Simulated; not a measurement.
# CaS: thermal expansion from first principles

Oldhamite (CaS, space group Fm3̄m, No. 225), with a = 5.787 Å. Computed with RPBE phonons in the quasi-harmonic approximation.

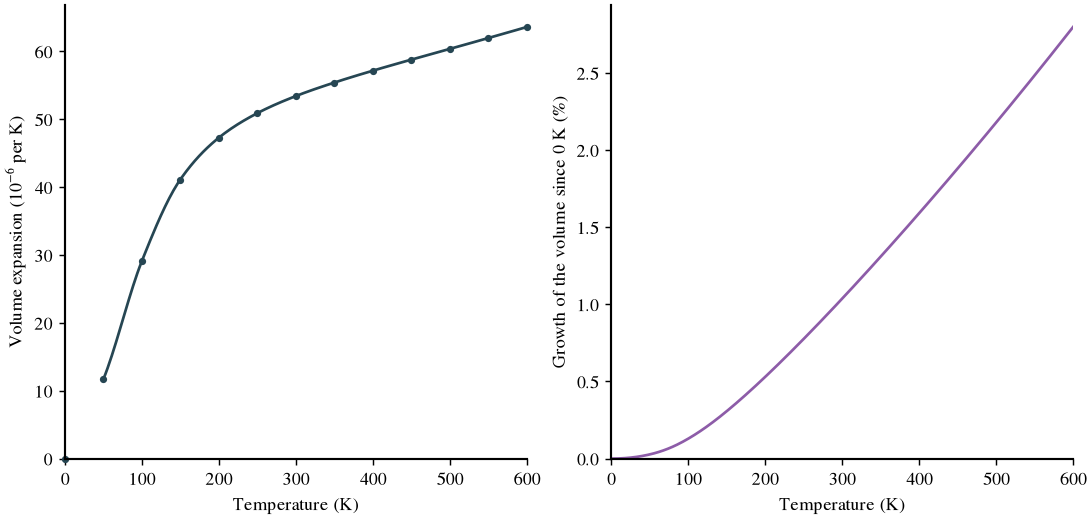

At 300 K the volume grows by 53.4 × 10⁻⁶ per kelvin, which is 17.8 × 10⁻⁶ for a length. From 0 to 600 K the volume grows by 2.80 % in all. These are quasi-harmonic values: phonons at several volumes, no other anharmonic effects.

Measured cost of this study's runs, whether or not they are used above (unnamed code, RPBE, CaS, 2 atoms), all on 4 threads of Arm Neoverse V2, shared host:

| run | k-mesh | cutoff | q-mesh | runs | wall time |
| --- | --- | --- | --- | --- | --- |
| SCF | 6×6×6 | 420 eV | – | 1 | 0.36 s |
| cell relaxation | 8×8×8 | 420 eV | – | 2 | 0.94 to 2.1 s each |
| DFPT phonons and thermal expansion | 8×8×8 | 487.2 eV | 4×4×4 | 1 | 8.5 min |
